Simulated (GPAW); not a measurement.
# Band structure of WS₂

Tungstenite (WS₂) in the hexagonal space group P6₃/mmc; a = 3.180 Å and c = 12.500 Å. These bands were taken from a PBEsol calculation by GPAW (a plane-wave cutoff of 420 eV and 12 × 12 × 2 k-points). Dots are the computed points. Zero is the top of the valence band.

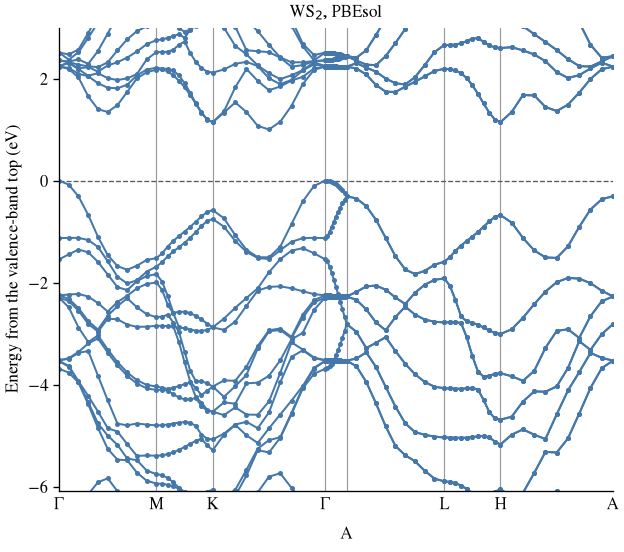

On the lines shown, the highest filled state is at Γ, the lowest empty one between Γ and K (about 50 % of the way from Γ). That makes an indirect gap of 1.00 eV. Vertical transitions start at 1.72 eV, at K. Gaps from PBEsol tend to fall short of measured ones, often by a third or more. The run leaves out spin–orbit coupling, which for W splits and shifts bands noticeably.

Run time: 5.7 min on 2 MPI ranks of Arm Neoverse V2, shared host (GPAW, SCF and bands, PBEsol, WS2, 6 atoms, k-mesh 12×12×2, cutoff 420 eV, dense mesh 12×12×4).
